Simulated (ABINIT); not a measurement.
## Positron calculation, with input and output: Al$_{2}$Ru (part 1 of 2)

- system: Al$_{2}$Ru (I4/mmm, 3 atoms in the cell)
- method: Kohn-Sham DFT of a periodic cell, LDA, JTH PAW LDA v2.0, no spin polarisation (ABINIT 10.8.3)

The structure derives from a Materials Project entry.

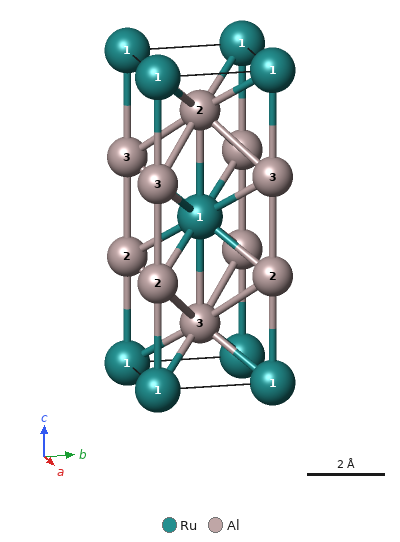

Figure 1. The input geometry (ball-and-stick view of the cell 2 times as large as that of the calculation, set on its symmetry axes, seen slightly off an axis; atoms are numbered from 1 in the order of the input). An atom can appear more than once, as a periodic image.

Key numbers:

| quantity | value |
| --- | --- |
| outcome | converged |
| space group (tolerance 0.01 Å) | I4/mmm (139) |
| electrons treated | 22 |
| free energy | −2728.4947 eV |
| positron lifetime (one of the program's estimates) | 116.4 ps |
| Fermi energy | 11.726 eV |
| gap on the k-point mesh | none (metallic) |
| pressure | −4.68 GPa |
| largest force (length of the vector) | 0.153 eV/Å |
| hardware | 1 thread of Intel Xeon (Granite Rapids), 32 GiB of memory available, shared host |
| wall time | 21 s |
| peak memory | 0.1 GiB |

Notes:

Points of doubt noted for this run: PAW basis incomplete for positron.

The input:
```
# Datasets
ndtset 2

# Pseudopotentials
pp_dirpath "./"
pseudos "Ru.LDA_PW-JTH.xml, Al.LDA_PW-JTH.xml"

# Structure
structure "poscar:POSCAR"
natom 3

# Plane-wave basis
ecut 13.0
pawecutdg 26.0

# Exchange and correlation
ixc 7

# SCF cycle
nstep 80

# Output
iomode 3
prteig 0
prtebands 0
prtwf 0

# Dataset 1: electrons
kptopt1 1
ngkpt1 8 8 8
nshiftk1 1
shiftk1 0.0 0.0 0.0
nband1 15
occopt1 3
tsmear1 0.136 eV
tolvrs1 1.0e-10
prtden1 1

# Dataset 2: positron in the electrons' density
positron2 1
ixcpositron2 11
getden2 1
kptopt2 0
nkpt2 1
kpt2 0.0 0.0 0.0
nband2 1
occopt2 2
occ2 1.0
posocc2 1.0
toldfe2 1.0e-7
nline2 10
nnsclo2 2
optforces2 0
optstress2 0
prtden2 0
```

File POSCAR:
```
Al2Ru
1.0
   -1.5604216200      1.5604216200      4.2218055900
    1.5604216200     -1.5604216200      4.2218055900
    1.5604216200      1.5604216200     -4.2218055900
Ru Al
1 2
Direct
    0.0000000000      0.0000000000      0.0000000000  Ru
    0.3407978100      0.3407978100      0.0000000000  Al
    0.6592021900      0.6592021900      0.0000000000  Al
```

Launched with:
```bash
abinit run.abi > log 2>&1
```

The program's output:
```
.Version 10.8.3 of ABINIT
 DATASET    1 : space group I4/m m m (#139); Bravais tI (body-center tetrag.)
================================================================================
 Values of the parameters that define the memory need for DATASET  1.
     intxc =       0    ionmov =       0      iscf =      17    lmnmax =      18
     lnmax =       6     mgfft =      30  mpssoang =       3    mqgrid =    3001
     natom =       3  nloc_mem =       2    nspden =       1   nspinor =       1
    nsppol =       1      nsym =      16    n1xccc =       1    ntypat =       2
    occopt =       3   xclevel =       1
       mpw =         632          nfft =       27000          nkpt =          59
 PAW method is used; the additional fine FFT grid is defined by:
   mgfftf=        45    nfftf =     91125
================================================================================
================================================================================

 DATASET    2 : space group I4/m m m (#139); Bravais tI (body-center tetrag.)
================================================================================
 Values of the parameters that define the memory need for DATASET  2.
     intxc =       0    ionmov =       0      iscf =      17    lmnmax =      18
     lnmax =       6     mgfft =      30  mpssoang =       3    mqgrid =    3001
     natom =       3  nloc_mem =       2    nspden =       1   nspinor =       1
    nsppol =       1      nsym =      16    n1xccc =       1    ntypat =       2
    occopt =       2   xclevel =       1
       mpw =         305          nfft =       27000          nkpt =           1
 PAW method is used; the additional fine FFT grid is defined by:
   mgfftf=        45    nfftf =     91125
================================================================================
================================================================================

--------------------------------------------------------------------------------
------------- Echo of variables that govern the present computation ------------
--------------------------------------------------------------------------------
 -outvars: echo values of preprocessed input variables --------
            acell      1.0000000000E+00  1.0000000000E+00  1.0000000000E+00 Bohr
              amu      1.01070000E+02  2.69815390E+01
             ecut      1.30000000E+01 Hartree
           getden1          0
           getden2          1
                       outvar_i_n : Printing only first  50 k-points.
              ixc           7
      ixcpositron1          1
      ixcpositron2         11
           jdtset        1    2
                       outvar_i_n : Printing only first  50 k-points.
           kptopt1          1
           kptopt2          0
         kptrlatt        8    0    0      0    8    0      0    0    8
          kptrlen1     4.71803120E+01
          kptrlen2     3.00000000E+01
            natom           3
            nband1         15
            nband2          1
           ndtset           2
            ngfft          30      30      30
          ngfftdg          45      45      45
             nkpt1         59
             nkpt2          1
            nline1          4
            nline2         10
           nnsclo1          0
           nnsclo2          2
            nstep          80
             nsym          16
           ntypat           2
                       prtocc : prtvol=0, do not print more k-points.
           occopt1          3
           occopt2          2
        optforces1          2
        optforces2          0
        optstress1          1
        optstress2          0
        pawecutdg      2.60000000E+01 Hartree
         positron1          0
         positron2          1
           prtden1          1
           prtden2          0
        prtebands           0
           prteig           0
            prtwf           0
            rprim     -2.9487695027E+00  2.9487695027E+00  7.9780563219E+00
                       2.9487695027E+00 -2.9487695027E+00  7.9780563219E+00
                       2.9487695027E+00  2.9487695027E+00 -7.9780563219E+00
           shiftk1     0.00000000E+00  0.00000000E+00  0.00000000E+00
           shiftk2     5.00000000E-01  5.00000000E-01  5.00000000E-01
          spgroup         139
           toldfe1     0.00000000E+00 Hartree
           toldfe2     1.00000000E-07 Hartree
           tolvrs1     1.00000000E-10
           tolvrs2     0.00000000E+00
           tsmear1     4.99790782E-03 Hartree
           tsmear2     1.00000000E-02 Hartree
            typat      1  2  2
           useylm           1
                       outvars : Printing only first  50 k-points.
           xangst      0.0000000000E+00  0.0000000000E+00  0.0000000000E+00
                       6.4694781123E-17 -3.1662424465E-17  2.8775641986E+00
                      -1.6231505115E-17  8.0125700473E-17  5.5660469814E+00
            xcart      0.0000000000E+00  0.0000000000E+00  0.0000000000E+00
                       1.2225541810E-16 -5.9833310721E-17  5.4378082451E+00
                      -3.0673099279E-17  1.5141562954E-16  1.0518304399E+01
             xred      0.0000000000E+00  0.0000000000E+00  0.0000000000E+00
                       3.4079781000E-01  3.4079781000E-01  1.0584433154E-17
                       6.5920219000E-01  6.5920219000E-01  2.0473375445E-17
            znucl       44.00000   13.00000

================================================================================

 chkinp: Checking input parameters for consistency, jdtset=   1.

 chkinp: Checking input parameters for consistency, jdtset=   2.

================================================================================
== DATASET  1 ==================================================================

--- !DatasetInfo
iteration_state: {dtset: 1, }
dimensions: {natom: 3, nkpt: 59, mband: 15, nsppol: 1, nspinor: 1, nspden: 1, mpw: 632, }
cutoff_energies: {ecut:  13.0, pawecutdg:  26.0, }
electrons: {nelect:   2.20000000E+01, charge:   0.00000000E+00, occopt:   3.00000000E+00, tsmear:   4.99790782E-03, }
meta: {optdriver: 0, ionmov: 0, optcell: 0, iscf: 17, paral_kgb: 0, }
...

 Exchange-correlation functional for the present dataset will be:
  LDA: Perdew-Wang 92 LSD fit to Ceperley-Alder data - ixc=7
  J.P.Perdew and Y.Wang, PRB 45, 13244 (1992)

 Real(R)+Recip(G) space primitive vectors, cartesian coordinates (Bohr,Bohr^-1):
 R(1)= -2.9487695  2.9487695  7.9780563  G(1)=  0.0000000  0.1695623  0.0626719
 R(2)=  2.9487695 -2.9487695  7.9780563  G(2)=  0.1695623  0.0000000  0.0626719
 R(3)=  2.9487695  2.9487695 -7.9780563  G(3)=  0.1695623  0.1695623  0.0000000
 Unit cell volume ucvol=  2.7748451E+02 bohr^3
 Angles (23,13,12)=  1.41758456E+02  1.41758456E+02  5.51928116E+01 degrees

 Coarse grid specifications (used for wave-functions):

 getcut: wavevector=  0.0000  0.0000  0.0000  ngfft=  30  30  30
         ecut(hartree)=     13.000   => boxcut(ratio)=   2.05451

 Fine grid specifications (used for densities):

 getcut: wavevector=  0.0000  0.0000  0.0000  ngfft=  45  45  45
         ecut(hartree)=     26.000   => boxcut(ratio)=   2.13039

--- Pseudopotential description ------------------------------------------------
- pspini: atom type   1  psp file is ./Ru.LDA_PW-JTH.xml
 Pseudopotential format is: paw10
 basis_size (lnmax)=  6 (lmn_size= 18), orbitals=   0   0   1   1   2   2
 Spheres core radius: rc_sph= 2.21046734
 Shapefunction is SIN type: shapef(r)=[sin(pi*r/rshp)/(pi*r/rshp)]**2
 Radius for shape functions =  2.00219127
 Compensation charge density is not taken into account in XC energy/potential

- pspini: atom type   2  psp file is ./Al.LDA_PW-JTH.xml
 Pseudopotential format is: paw10
 basis_size (lnmax)=  4 (lmn_size=  8), orbitals=   0   0   1   1
 Spheres core radius: rc_sph= 1.90363307
 Shapefunction is SIN type: shapef(r)=[sin(pi*r/rshp)/(pi*r/rshp)]**2
 Radius for shape functions =  1.60786206
 Compensation charge density is not taken into account in XC energy/potential

   4.90124813E+02                                ecore*ucvol(ha*bohr**3)
--------------------------------------------------------------------------------

================================================================================

--- !BeginCycle
iteration_state: {dtset: 1, }
solver: {iscf: 17, nstep: 80, nline: 4, wfoptalg: 10, }
tolerances: {tolvrs: 1.00E-10, }
...

     iter   Etot(hartree)      deltaE(h)  residm     nres2
 ETOT  1  -98.027194537979    -9.803E+01 1.167E+01 3.117E+01
 ETOT  2  -100.38956620879    -2.362E+00 1.330E-01 4.503E+01
 ETOT  3  -100.28021759051     1.093E-01 8.806E-02 4.863E+00
 ETOT  4  -100.27890296871     1.315E-03 2.151E-02 2.505E+00
 ETOT  5  -100.27072639463     8.177E-03 1.765E-02 1.526E-01
 ETOT  6  -100.27044706523     2.793E-04 7.610E-03 3.022E-02
 ETOT  7  -100.27033963848     1.074E-04 4.445E-03 5.518E-03
 ETOT  8  -100.27033229042     7.348E-06 1.229E-03 4.930E-04
 ETOT  9  -100.27033120207     1.088E-06 1.028E-03 1.852E-05
 ETOT 10  -100.27033118280     1.926E-08 1.645E-03 1.594E-06
 ETOT 11  -100.27033118160     1.198E-09 9.207E-04 1.122E-07
 ETOT 12  -100.27033118132     2.857E-10 1.354E-03 2.522E-09
 ETOT 13  -100.27033118133    -9.578E-12 6.328E-04 2.847E-10
 ETOT 14  -100.27033118133     5.684E-13 8.619E-04 2.877E-11

 At SCF step   14       nres2   =  2.88E-11 < tolvrs=  1.00E-10 =>converged.

 Cartesian components of stress tensor (hartree/bohr^3)
  sigma(1 1)=  1.42962522E-04  sigma(3 2)=  0.00000000E+00
  sigma(2 2)=  1.42962522E-04  sigma(3 1)=  0.00000000E+00
  sigma(3 3)=  1.91702725E-04  sigma(2 1)=  0.00000000E+00

--- !ResultsGS
iteration_state: {dtset: 1, }
comment   : Summary of ground state results
lattice_vectors:
- [ -2.9487695,   2.9487695,   7.9780563, ]
- [  2.9487695,  -2.9487695,   7.9780563, ]
- [  2.9487695,   2.9487695,  -7.9780563, ]
lattice_lengths: [   9.00221,    9.00221,    9.00221, ]
lattice_angles: [141.758, 141.758,  55.193, ] # degrees, (23, 13, 12)
lattice_volume:   2.7748451E+02
convergence: {deltae:  5.684E-13, res2:  2.877E-11, residm:  8.619E-04, diffor: null, }
etotal    :  -1.00270331E+02
entropy   :   0.00000000E+00
fermie    :   4.30907978E-01
cartesian_stress_tensor: # hartree/bohr^3
- [  1.42962522E-04,   0.00000000E+00,   0.00000000E+00, ]
- [  0.00000000E+00,   1.42962522E-04,   0.00000000E+00, ]
- [  0.00000000E+00,   0.00000000E+00,   1.91702725E-04, ]
pressure_GPa:  -4.6841E+00
xred      :
- [  0.0000E+00,   0.0000E+00,   0.0000E+00, Ru]
- [  3.4080E-01,   3.4080E-01,   1.0584E-17, Al]
- [  6.5920E-01,   6.5920E-01,   2.0473E-17, Al]
cartesian_forces: # hartree/bohr
- [ -0.00000000E+00,  -0.00000000E+00,  -0.00000000E+00, ]
- [ -6.12927176E-19,   2.54434562E-19,   2.97422672E-03, ]
- [  6.12927176E-19,  -2.54434562E-19,  -2.97422672E-03, ]
force_length_stats: {min:   0.00000000E+00, max:   2.97422672E-03, mean:   1.98281782E-03, }
...

 Integrated electronic density in atomic spheres:
 ------------------------------------------------
 Atom  Sphere_radius  Integrated_density
    1        2.21047         13.79769064
    2        1.90363          0.82393777
    3        1.90363          0.82393777

================================================================================

 ----iterations are completed or convergence reached----
```
